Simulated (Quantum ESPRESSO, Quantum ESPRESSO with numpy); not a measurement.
# MgO2: polar coupling, polarons and model mobilities, part 2 of 2

Aim: how strongly do carriers in MgO2 couple to the lattice, and what mobility can be expected? The cell was relaxed beforehand at this level; its volume lies 3.6 % under that of the starting entry.

Quantum ESPRESSO 7.5; DFT PBEsol, scalar-relativistic, plane waves, PseudoDojo stringent norm-conserving pseudopotentials.

So far. Step 3 (Effective masses): The refined gap is 2.418 eV, 72 meV under the value on the ground-state mesh, which misses an extremum. Step 4 (Deformation potentials): One per cent more volume, by uniform scaling, moves the gap of 2.42 eV by -48 meV.

## 9. Models fed with these numbers

The masses and dielectric data now enter closed formulas: Feynman's polaron for polar coupling, and, with the potentials and the stiffness, relaxation times for acoustic, polar and impurity scattering.

This step: DFT PBEsol, scalar-relativistic, plane waves, PseudoDojo stringent norm-conserving pseudopotentials (Quantum ESPRESSO with numpy post-processing).

Parabolic valleys; elastic rates added, polar scattering with in-scattering (Rode's ladder). Electrons at 300 K, model:

```
n = N_ionised (cm^-3)  mobility (cm²/Vs)  |S| (uV/K)  conductivity (S/cm)  power factor (uW/cm K²)
              1.00e15               55.2        1019              0.00884                  0.00917
              1.00e16                 54         821               0.0866                   0.0584
              1.00e17               48.7         627                 0.78                    0.307
              1.00e18               34.7         440                 5.55                     1.07
              1.00e19               21.6         251                 34.5                     2.18
              1.00e20               14.6          97                  234                     2.19
```

Isotropic Froehlich model, one effective LO mode; binding, v, w, mass and radius near 0 K, while the mobility takes v and w at 300 K. Polarons, by row:

```
 carrier  Froehlich alpha  alpha hw (meV)  Feynman binding energy (meV)     v     w  model mass v²/w² (band masses)  radius (Å)  Hellwarth mobility at 300 K (cm²/Vs)
electron                2             136                           141   3.2  2.67                            1.44        14.2                                  18.9
    hole             4.33             295                           318  3.75  2.24                            2.81        4.14                                  1.91
```

300 K, model. The mobility, electron, mobility by carriers:

```
carriers (cm^-3)  mobility, electron, mobility (cm²/Vs)
          1.0e15                                   55.2
          1.0e16                                     54
          1.0e17                                   48.7
          1.0e18                                   34.7
          1.0e19                                   21.6
          1.0e20                                   14.6
```

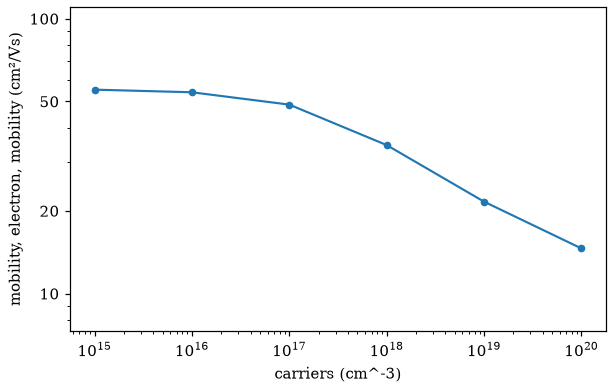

Mobility, electron, mobility against carriers.

Models at n = N_ionised = 1e16 cm^-3; no intervalley or optical deformation scattering. Table of electron mobility by temperature; values in cm²/Vs:

```
temperature (K)  Hellwarth polaron  acoustic  polar optical  impurity  total
            100               1530      2430          15700      2550    860
            150                156      1320           1120      4090    438
            200               52.9       858            284      5790    186
            300               18.9       467           64.4      9530     54
            400               11.6       304           29.1     13700     26
            500               8.74       217             18     18100   16.4
            700               6.35       131           10.6     27900   9.71
```

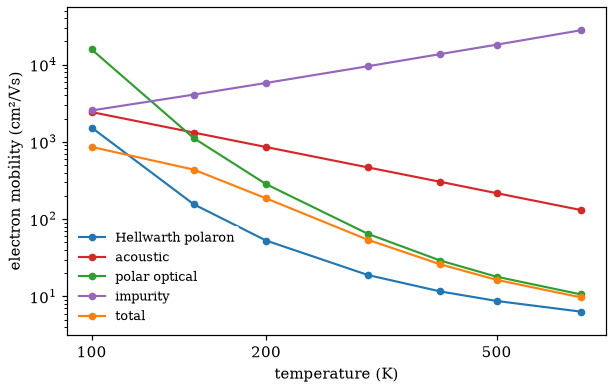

Electron mobility against temperature.

Models at n = N_ionised = 1e16 cm^-3; no intervalley or optical deformation scattering. The hole mobility, Hellwarth polaron by temperature:

```
temperature (K)  hole mobility, Hellwarth polaron (cm²/Vs)
            100                                        157
            150                                       16.2
            200                                       5.43
            300                                       1.91
            400                                       1.18
            500                                      0.913
            700                                      0.706
```

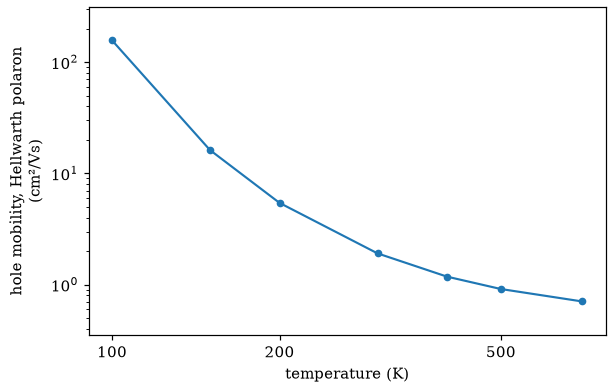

Hole mobility, Hellwarth polaron, plotted against temperature.

Formulas: α = (e²/4πε₀ħ)(1/ε∞ − 1/ε₀)√(m/2ħω) with the density-of-states mass of one valley; Feynman's variational v and w at temperature (Ōsaka), with Hellwarth's mobility on the conductivity mass; acoustic rate ∝ D² kT g(E)/C; Brooks–Herring impurities; elastic rates added at each energy, and the polar term solved with its in-scattering on Rode's ladder of energies E ± ħω; hydrogenic level 13.6 eV · m/ε₀² on the conductivity mass. The relaxation-time rows were computed again from the same inputs, since a first pass had left out the in-scattering and read low.

The models took:

| Item | Value |
| --- | --- |
| masses from | DFT PBEsol, scalar-relativistic, plane waves, PseudoDojo stringent norm-conserving pseudopotentials  |
| coupling from | DFT PBEsol, scalar-relativistic, plane waves, PseudoDojo stringent norm-conserving pseudopotentials  |
| ε∞ | 3.233  |
| ε static | 6.364  |
| LO energy | 68.12 meV, effective (Hellwarth-Biaggio B) |
| longitudinal modulus | 252.5 GPa |
| potential reference | deepest semicore band  |
| electron DOS mass | 0.864 m_e, one valley and band |
| electron conductivity mass | 0.856 m_e |
| electron valleys or bands | 1  |
| electron deformation potential | 6.93 eV (0.5 at least) |
| hole DOS mass | 4.06 m_e, one valley and band |
| hole conductivity mass | 2.02 m_e |
| hole valleys or bands | 2  |

## 10. Results

```json
{"electron polaron": "α = 2, binding 141 meV, Hellwarth mobility (polar modes) 18.9 cm²/Vs at 300 K", "hole polaron": "α = 4.33, binding 318 meV, Hellwarth mobility (polar modes) 1.91 cm²/Vs at 300 K", "electron mobility, model, 300 K, 1e17 cm⁻³": "48.7 cm²/Vs"}
```

What this shows: The relaxation-time mobilities include in-scattering, computed again from the inputs after a first pass without it. Both carriers couple with intermediate strength, and form large polarons of raised mass. No relaxation-time mobility is given for the hole: its polar coupling is too strong for a scattering picture. The continuum model cannot tell whether a carrier traps itself on a few atoms, as holes do in many halides and oxides. Two models stand side by side: the polaron model dresses the carrier and counts polar modes alone, while the relaxation-time model keeps the bare mass and adds acoustic and impurity scattering, so their mobilities need not agree. Hellwarth's formula also reads low where kT is well under the phonon energy, by about 3kT/2ħω. For electrons at 300 K and 1e16 cm⁻³ the polar optical scattering limits the model's mobility. The pressure coefficient in the table follows from the strain along each axis, since pressure strains this cell unevenly. These are closed-form models on parabolic, isotropic bands, good for trends. They leave out intervalley, optical deformation and piezoelectric scattering, so where polar coupling is weak the mobilities can be several times too high, for holes up to ten times. Semilocal functionals usually give gaps that are too small, and light masses that are too light along with them. Below cubic symmetry pressure strains the axes unequally, so the pressure coefficient is built from the potentials along the axes and differs from −a/B.

Measured cost of this study's runs, whether or not they are used above (PBEsol, MgO2, 3 atoms, cutoff 92 Ry), on shared hosts:

| program | run | k-mesh | hardware | runs | wall time |
| --- | --- | --- | --- | --- | --- |
| Quantum ESPRESSO's pw.x | SCF | 9×9×9 | 4 MPI ranks of Arm Neoverse V2 | 1 | 16 s |
| Quantum ESPRESSO's pw.x | bands at fixed density | – | 4 MPI ranks of Arm Neoverse V2 | 1 | 12 s |
| Quantum ESPRESSO's ph.x | phonons by linear response | 9×9×9 | 4 MPI ranks of Arm Neoverse V2 | 1 | 8.6 min |
| Quantum ESPRESSO's dynmat.x | zone-centre modes, IR and Raman | 9×9×9 | 1 thread of Arm Neoverse V2 | 3 | 0.45 s each |

Each time is that of one step. Some steps read the files of earlier runs, which need not all be listed here.

[Launcher and loader lines and one remark on files are left out of these logs.]

[Logs are printed without paths, hosts, clocks, repeated set-up lines and the standing remarks that a program may print on its own settings, such as how far it seeks lower states.]

[Hosts, paths, dates, database ids (printed as entryN), source tags and the programs' standing remarks are cut or masked in the printed files.]
